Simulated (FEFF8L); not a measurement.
# Fine structure above the Ag K edge of AgCl

Chlorargyrite (AgCl), cubic, space group Fm3̄m (No. 225), a = 5.470 Å. The EXAFS of the Ag atoms was computed with FEFF from the structure: scattering paths within 5.7 Å, amplitude factor 0.9. Left: the oscillations, weighted by k². Right: the size of their Fourier transform over k from 3 to 14.5 1/Å. Ticks at the foot mark the neighbours' distances.

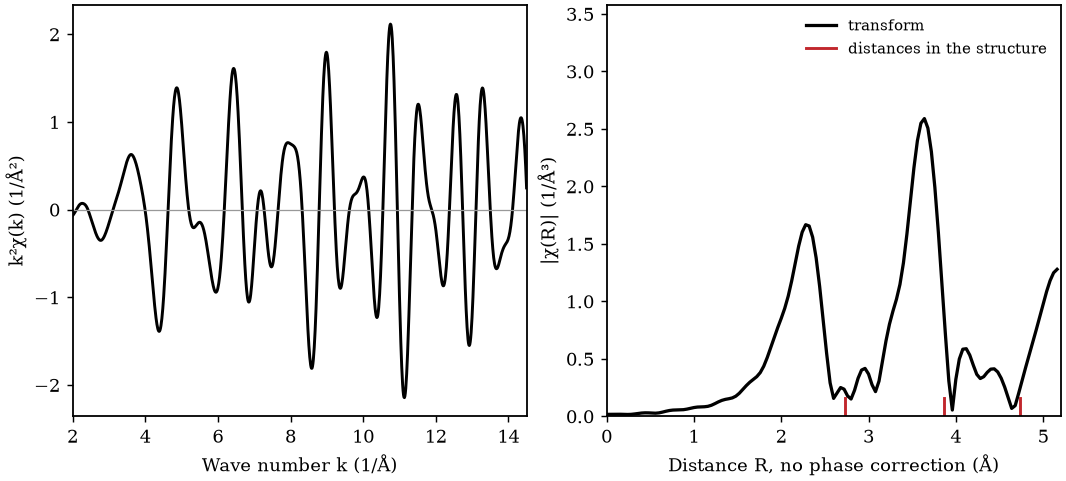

The transform's first clear peak stands at 2.29 Å, 0.44 Å short of the nearest shell (six Cl at 2.73 Å): without a phase correction peaks appear at too small a distance. Farther out follow 12 Ag at 3.87 Å and eight Cl at 4.74 Å. The highest peak lies at 3.63 Å. The damping is that of 77 K in a Debye model with an assumed Debye temperature of 280 K. One Debye temperature serves for all pairs, so stiff bonds are damped too much and soft ones too little.

Measured cost: 14 s on 1 thread of Intel Xeon Platinum 8488C (Sapphire Rapids), shared host (FEFF8L, EXAFS paths, AgCl, core hole full).
